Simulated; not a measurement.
# C3H6N radical: one molecule under many settings, part 2 of 2

Gaussian basis; the settings change from run to run. Earlier steps stand in the parts before.

### 7 SPW92/cc-pVTZ-DK

Options: multiplicity 4.

Contents of in.yaml:

```yaml
crystal:
  periodic: [false, false, false]
  atoms:
    - {symbol: C, position_ang: [0.177202, 1.671114, 0.102603]}
    - {symbol: C, position_ang: [0.520280, 0.413546, 0.333325]}
    - {symbol: C, position_ang: [-0.331709, -0.766917, 0.000886]}
    - {symbol: N, position_ang: [0.412025, -1.807743, -0.643621]}
    - {symbol: H, position_ang: [-0.767940, 1.922766, -0.369631]}
    - {symbol: H, position_ang: [0.824401, 2.496443, 0.374551]}
    - {symbol: H, position_ang: [1.477306, 0.180298, 0.793630]}
    - {symbol: H, position_ang: [-0.757438, -1.184774, 0.933990]}
    - {symbol: H, position_ang: [-1.207173, -0.454657, -0.590282]}
    - {symbol: H, position_ang: [-0.263955, -2.521177, -0.932550]}
basis:
  gaussian: {orbitals: cc-pVTZ-DK}
magnetization: {spin_polarized: true, initial_magnetization: 3}
hamiltonian: {xc: {name: SPW92}}
output: {forces: true}
```

Run with:

```console
$ dft run in.yaml --threads 4 --pin off --events-out ev --progress --plain --max-ram 10444MiB
```

What it wrote, shortened:

```text
Functional definition: SPW92
  name "SPW92"
  cite "Dirac, Proc. Camb. Phil. Soc. 26, 376 (1930) doi:10.1017/S0305004100016108"
  cite "Slater, Phys. Rev. 81, 385 (1951) doi:10.1103/PhysRev.81.385"
  cite "Perdew & Wang, Phys. Rev. B 45, 13244 (1992) doi:10.1103/PhysRevB.45.13244"
[...]
1033 factors; their error is unknown
[...]
mean field -4652.24870322 eV, -170.9669864358 hartree, gradient 3.7e-6 eV, S^2 3.756072; 4 other end points of the search recorded, 0 dependent functions left out
[...]
reference -4652.24873738 eV, -170.9669876911 hartree; 17, 14 occupied and 187, 190 virtual orbitals, 1033 factors
Total energy: -4652.24873738 eV, -170.9669876911 hartree
Relativity: scalar
Atom 0 at     0.177202     1.671114     0.102603 Å, force    -2.511802     8.390274    -1.474290 eV/Å
Atom 1 at     0.520280     0.413546     0.333325 Å, force     1.834601    -9.364603     1.347510 eV/Å
Atom 2 at    -0.331709    -0.766917     0.000886 Å, force     1.640023     1.069144    -0.288624 eV/Å
Atom 3 at     0.412025    -1.807743    -0.643621 Å, force     0.281040     0.411831     0.317049 eV/Å
Atom 4 at    -0.767940     1.922766    -0.369631 Å, force    -0.196166     0.182803    -0.148230 eV/Å
Atom 5 at     0.824401     2.496443     0.374551 Å, force     0.058673     0.292243    -0.013164 eV/Å
Atom 6 at     1.477306     0.180298     0.793630 Å, force     0.203701    -0.234346     0.049276 eV/Å
Atom 7 at    -0.757438    -1.184774     0.933990 Å, force    -0.448246    -0.428354     0.515920 eV/Å
Atom 8 at    -1.207173    -0.454657    -0.590282 Å, force    -0.407074     0.136283    -0.153090 eV/Å
Atom 9 at    -0.263955    -2.521177    -0.932550 Å, force    -0.454750    -0.455275    -0.152358 eV/Å
Dipole moment:    -0.357342     0.021822     0.097715 e Å
```

Run time: 1.9 s. Hardware: 4 threads of Intel Xeon Platinum 8488C, shared host.

Largest force 9.637 eV/Å, dipole 1.78 D, ⟨S²⟩ 3.756.

### 8 B3LYP5/STO-3G

This run has restricted open-shell orbitals, atoms shaken by 0.15 Å.

Contents of in.yaml:

```yaml
crystal:
  periodic: [false, false, false]
  atoms:
    - {symbol: C, position_ang: [0.095912, 1.865522, 0.125194]}
    - {symbol: C, position_ang: [0.185886, 0.349188, 0.429050]}
    - {symbol: C, position_ang: [-0.193120, -0.638441, -0.180749]}
    - {symbol: N, position_ang: [0.315388, -1.865929, -0.578603]}
    - {symbol: H, position_ang: [-0.876647, 1.877164, -0.338041]}
    - {symbol: H, position_ang: [0.830882, 2.788508, 0.350371]}
    - {symbol: H, position_ang: [1.606972, 0.328975, 0.818413]}
    - {symbol: H, position_ang: [-0.763567, -0.970757, 0.902977]}
    - {symbol: H, position_ang: [-1.418377, -0.705188, -0.674139]}
    - {symbol: H, position_ang: [-0.365929, -2.421480, -0.981968]}
basis:
  gaussian: {orbitals: STO-3G}
magnetization: {spin_polarized: false, initial_magnetization: 1}
hamiltonian: {xc: {name: B3LYP5}}
output: {forces: true}
```

The command is unchanged.

What it wrote, shortened:

```text
Functional definition: B3LYP5
  name "B3LYP5"
  cite "Stephens, Devlin, Chabalowski & Frisch, J. Phys. Chem. 98, 11623 (1994) doi:10.1021/j100096a001"
  cite "Becke, Phys. Rev. A 38, 3098 (1988) doi:10.1103/PhysRevA.38.3098"
  cite "Lee, Yang & Parr, Phys. Rev. B 37, 785 (1988) doi:10.1103/PhysRevB.37.785"
  cite "Vosko, Wilk & Nusair, Can. J. Phys. 58, 1200 (1980) doi:10.1139/p80-159"
[...]
362 factors; integrals over basis functions are off by at most 3.6e-5 eV
[...]
mean field -4624.85769099 eV, -169.9603853026 hartree, gradient 1.9e-5 eV, S^2 0.750000; 2 other end points of the search recorded, 0 dependent functions left out
[...]
reference -4624.85786569 eV, -169.9603917230 hartree; 16, 15 occupied and 10, 11 virtual orbitals, 362 factors
Total energy: -4624.85786569 eV, -169.9603917230 hartree
Atom 0 at     0.095912     1.865522     0.125194 Å, force     0.636224    -5.747069     1.260188 eV/Å
Atom 1 at     0.185886     0.349188     0.429050 Å, force    16.824822    24.443124     7.418079 eV/Å
Atom 2 at    -0.193120    -0.638441    -0.180749 Å, force   -16.841622   -15.644716    -5.693250 eV/Å
Atom 3 at     0.315388    -1.865929    -0.578603 Å, force     8.978956     0.198967     1.421233 eV/Å
Atom 4 at    -0.876647     1.877164    -0.338041 Å, force    -0.851076     2.177203    -0.755717 eV/Å
Atom 5 at     0.830882     2.788508     0.350371 Å, force    -2.296282    -2.835683    -0.009004 eV/Å
Atom 6 at     1.606972     0.328975     0.818413 Å, force    -5.403847    -0.922997    -0.924398 eV/Å
Atom 7 at    -0.763567    -0.970757     0.902977 Å, force     0.332160    -1.069070    -1.218820 eV/Å
Atom 8 at    -1.418377    -0.705188    -0.674139 Å, force     3.417232     2.090423     0.742906 eV/Å
Atom 9 at    -0.365929    -2.421480    -0.981968 Å, force    -4.796568    -2.690182    -2.241217 eV/Å
Dipole moment:    -0.407022     0.051451     0.070114 e Å
```

It took 0.55 s on 4 threads of Intel Xeon Platinum 8488C, shared host.

Largest force 30.587 eV/Å, dipole 2.00 D.

### 9 r2SCAN50/ANO-RCC-VTZP

This run has a point charge of 1.00 e beside it, D3(BJ) dispersion, high accuracy.

Contents of in.yaml:

```yaml
crystal:
  periodic: [false, false, false]
  atoms:
    - {symbol: C, position_ang: [0.177202, 1.671114, 0.102603]}
    - {symbol: C, position_ang: [0.520280, 0.413546, 0.333325]}
    - {symbol: C, position_ang: [-0.331709, -0.766917, 0.000886]}
    - {symbol: N, position_ang: [0.412025, -1.807743, -0.643621]}
    - {symbol: H, position_ang: [-0.767940, 1.922766, -0.369631]}
    - {symbol: H, position_ang: [0.824401, 2.496443, 0.374551]}
    - {symbol: H, position_ang: [1.477306, 0.180298, 0.793630]}
    - {symbol: H, position_ang: [-0.757438, -1.184774, 0.933990]}
    - {symbol: H, position_ang: [-1.207173, -0.454657, -0.590282]}
    - {symbol: H, position_ang: [-0.263955, -2.521177, -0.932550]}
basis:
  gaussian: {orbitals: ANO-RCC-VTZP, point_charges: [{charge: 1.00, position_ang: [5.416, 0.566, -0.651]}]}
magnetization: {spin_polarized: true, initial_magnetization: 1}
hamiltonian: {xc: {name: r2SCAN50}, dispersion: d3bj}
accuracy: high
output: {forces: true}
```

Same command.

What it wrote, shortened:

```text
Warning: the engine holds no damping parameters fitted to this dispersion correction and functional, so the run takes those fitted to r2scan50 beside the three-body term, which d3bj leaves out (hamiltonian.dispersion, under Limitations)
Functional definition: r2SCAN50
  name "r2SCAN50"
  cite "Bursch, Neugebauer, Ehlert & Grimme, J. Chem. Phys. 156, 134105 (2022) doi:10.1063/5.0086040"
  cite "Furness, Kaplan, Ning, Perdew & Sun, J. Phys. Chem. Lett. 11, 8208 (2020) doi:10.1021/acs.jpclett.0c02405"
  cite "Furness, Kaplan, Ning, Perdew & Sun, J. Phys. Chem. Lett. 11, 9248 (2020) doi:10.1021/acs.jpclett.0c03077"
  parent r2scan
[...]
3940 factors; integrals over basis functions are off by at most 3.1e-9 eV
[...]
mean field -4696.75542456 eV, -172.6025782773 hartree, gradient 9.8e-8 eV, S^2 0.758264; 2 other end points of the search recorded, 0 dependent functions left out
[...]
reference -4696.75542796 eV, -172.6025784025 hartree; 16, 15 occupied and 188, 189 virtual orbitals, 3940 factors
Total energy: -4696.81125584 eV, -172.6046300392 hartree
Relativity: scalar
Atom 0 at     0.177202     1.671114     0.102603 Å, force     0.135299    -0.280391    -0.013655 eV/Å
Atom 1 at     0.520280     0.413546     0.333325 Å, force    -0.078385     0.337293    -0.190453 eV/Å
Atom 2 at    -0.331709    -0.766917     0.000886 Å, force    -0.279882    -0.037526     0.178056 eV/Å
Atom 3 at     0.412025    -1.807743    -0.643621 Å, force    -0.461007    -0.105242    -0.051931 eV/Å
Atom 4 at    -0.767940     1.922766    -0.369631 Å, force     0.336477    -0.097837     0.192122 eV/Å
Atom 5 at     0.824401     2.496443     0.374551 Å, force    -0.239102    -0.250259    -0.043813 eV/Å
Atom 6 at     1.477306     0.180298     0.793630 Å, force    -0.302837     0.063512    -0.047729 eV/Å
Atom 7 at    -0.757438    -1.184774     0.933990 Å, force     0.185962     0.152797    -0.343307 eV/Å
Atom 8 at    -1.207173    -0.454657    -0.590282 Å, force     0.374408    -0.110284     0.188229 eV/Å
Atom 9 at    -0.263955    -2.521177    -0.932550 Å, force     0.414286     0.369217     0.151837 eV/Å
Dipole moment:    -0.565283    -0.016592     0.085580 e Å
```

It took 1.7 min on 4 threads of Intel Xeon Platinum 8488C, shared host; peak memory 1.7 GiB.

Largest force 0.575 eV/Å, dipole 2.75 D, ⟨S²⟩ 0.758.

### 10 PBE-QIDH/6-31G*

Set apart from the defaults: a grid of angular degree 23, the search for lower states set to light.

Changes to in.yaml since step 9:

```diff
@@ -14,6 +14,6 @@
 basis:
-  gaussian: {orbitals: ANO-RCC-VTZP, point_charges: [{charge: 1.00, position_ang: [5.416, 0.566, -0.651]}]}
+  gaussian: {orbitals: "6-31G*", final_grid: {core_spheres: 8, valence_spheres: 7, degree: 23}}
 magnetization: {spin_polarized: true, initial_magnetization: 1}
-hamiltonian: {xc: {name: r2SCAN50}, dispersion: d3bj}
-accuracy: high
+hamiltonian: {xc: {name: PBE-QIDH}}
+scf: {lower_state_search: light}
 output: {forces: true}
```

Launched as before.

What it wrote, shortened:

```text
Functional definition: PBE-QIDH
  name "PBE-QIDH"
  cite "Brémond, Sancho-García, Pérez-Jiménez & Adamo, J. Chem. Phys. 141, 031101 (2014) doi:10.1063/1.4890314"
  cite "Perdew, Burke & Ernzerhof, Phys. Rev. Lett. 77, 3865 (1996) doi:10.1103/PhysRevLett.77.3865"
[...]
763 factors; integrals over basis functions are off by at most 1.1e-3 eV
[...]
mean field -4682.80424561 eV, -172.0898819075 hartree, gradient 4.3e-6 eV, S^2 0.757165; 2 other end points of the search recorded, 0 dependent functions left out
4 core orbitals not correlated: weight in the atoms' cores, before any rotation towards them, 1.000 or more for the frozen orbitals, at most 0.000 for the correlated occupied ones
reference -4682.80425051 eV, -172.0898820876 hartree; 12, 11 occupied and 56, 57 virtual orbitals, 763 factors
second order -15.78328332 eV of doubles, -0.00000000 eV of singles
[...]
Atom 0 at     0.177202     1.671114     0.102603 Å, force    -0.102358     0.274083    -0.058767 eV/Å
Atom 1 at     0.520280     0.413546     0.333325 Å, force     0.220015    -0.268275     0.028745 eV/Å
Atom 2 at    -0.331709    -0.766917     0.000886 Å, force    -0.353933     0.043983     0.201154 eV/Å
Atom 3 at     0.412025    -1.807743    -0.643621 Å, force     0.084746    -0.127137    -0.097879 eV/Å
Atom 4 at    -0.767940     1.922766    -0.369631 Å, force     0.093106     0.003105     0.041193 eV/Å
Atom 5 at     0.824401     2.496443     0.374551 Å, force    -0.071183    -0.057071    -0.025517 eV/Å
Atom 6 at     1.477306     0.180298     0.793630 Å, force    -0.089540     0.017991    -0.036932 eV/Å
Atom 7 at    -0.757438    -1.184774     0.933990 Å, force     0.065562     0.047362    -0.110442 eV/Å
Atom 8 at    -1.207173    -0.454657    -0.590282 Å, force     0.104665    -0.009399     0.030552 eV/Å
Atom 9 at    -0.263955    -2.521177    -0.932550 Å, force     0.048921     0.075357     0.027893 eV/Å
Dipole moment:    -0.391758     0.000640     0.084236 e Å
```

Wall time 1.4 s (4 threads of Intel Xeon Platinum 8488C, shared host).

Largest force 0.409 eV/Å, dipole 1.92 D, ⟨S²⟩ 0.757.

### 11 The runs in one table

| level | charge | multiplicity | geometry | functions | energy (eV) | time |
| --- | --- | --- | --- | --- | --- | --- |
| HSE06/cc-pVTZ-DK | 0 | 2 | relaxed | 204 | -4693.967 | 1.5 s |
| PBEsol/6-31G | 0 | 2 | relaxed | 48 | -4668.747 | 1.1 s |
| wB97X-V/STO-3G | 0 | 2 | relaxed | 26 | -4636.541 | 1.2 s |
| revPBE/cc-pVTZ-DK | 0 | 2 | shaken | 204 | -4698.798 | 1.6 s |
| B3LYP5/def2-mTZVP | 0 | 2 | shaken | 94 | -4694.369 | 1.1 s |
| SPW92/cc-pVTZ-DK | 0 | 4 | relaxed | 204 | -4652.249 | 1.9 s |
| B3LYP5/STO-3G | 0 | 2 | shaken | 26 | -4624.858 | 0.55 s |
| r2SCAN50/ANO-RCC-VTZP | 0 | 2 | relaxed, point charge | 204 | -4696.811 | 1.7 min |
| PBE-QIDH/6-31G* | 0 | 2 | relaxed | 72 | -4688.065 | 1.4 s |

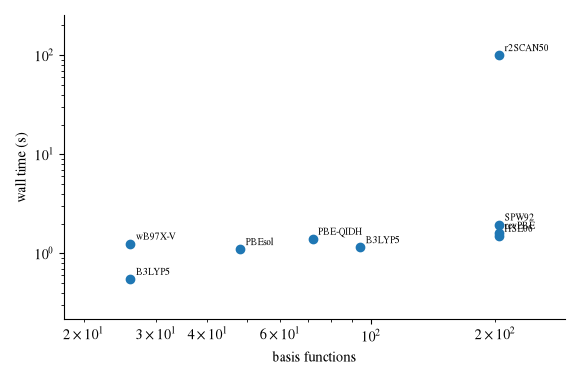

Wall time against the number of basis functions (shared host).

### 12 What came out

This closing draws on all 2 parts.

| quantity | value |
| --- | --- |
| runs | 9 |
| quickest | B3LYP5/STO-3G, 0.55 s |
| slowest | r2SCAN50/ANO-RCC-VTZP, 1.7 min |
| spread of total energies, same state and geometry | 57.4 eV |

**Reading.** r2SCAN50/ANO-RCC-VTZP took 182 times as long as B3LYP5/STO-3G. The jobs differ in tasks and options as well as level. The totals spread over 57 eV; they can't be compared across methods or bases. At the PBE0-D4/def2-TZVP geometry and in the same state, runs without warnings or point charges leave forces up to 0.41 eV/Å (PBE-QIDH/6-31G*), against 30.6 eV/Å where the atoms were moved.
